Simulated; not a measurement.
# MoTe₂: thermopower against doping

MoTe₂ in the hexagonal space group P6₃/mmc; a = 3.518 Å and c = 13.974 Å. Bands from the unnamed code (r²SCAN, 18 × 18 × 4 k-points) were interpolated to a fine mesh. Transport follows from them with one relaxation time τ for all states and with bands that stay as they are when carriers are added. The cell is the measured one.

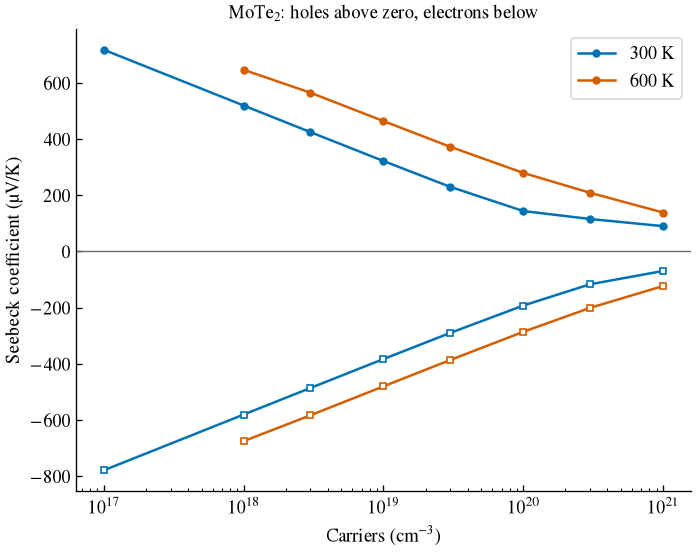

## Exercises

1. Which carriers give the larger |S| at 300 K and 10²⁰ cm⁻³?
2. What is S of electrons at 10¹⁹ cm⁻³ and 300 K?
3. What does heating to 600 K do to it?
4. Why does |S| fall with doping?

## Answers

1. Electrons: 193 µV/K against 144 µV/K.
2. About −383 µV/K.
3. |S| rises to 481 µV/K.
4. More carriers bring the Fermi level closer to the band of the electrons or into it, so that each carries less energy relative to the Fermi level.

Points at which carriers of both signs conduct are left out, since they hang on the gap, which r²SCAN underestimates as a rule. The bands have no spin–orbit coupling, which in a crystal with Te shifts and splits the band edges somewhat.

Unless a measurement is named, the values are calculated.

Measured cost of this study's runs, whether or not they are used above (unnamed code, r2SCAN, Te2Mo, 6 atoms, k-mesh 9×9×2, cutoff 500 eV), all on 4 threads of Arm Neoverse V2, shared host:

| run | dense mesh | runs | wall time |
| --- | --- | --- | --- |
| SCF | – | 1 | 6.4 s |
| SCF, dense-mesh levels and bands, from a saved state | 18×18×4 | 1 | 24 s |
| SCF and states at listed k-points, from a saved state | – | 3 | 6.8 to 32 s each |
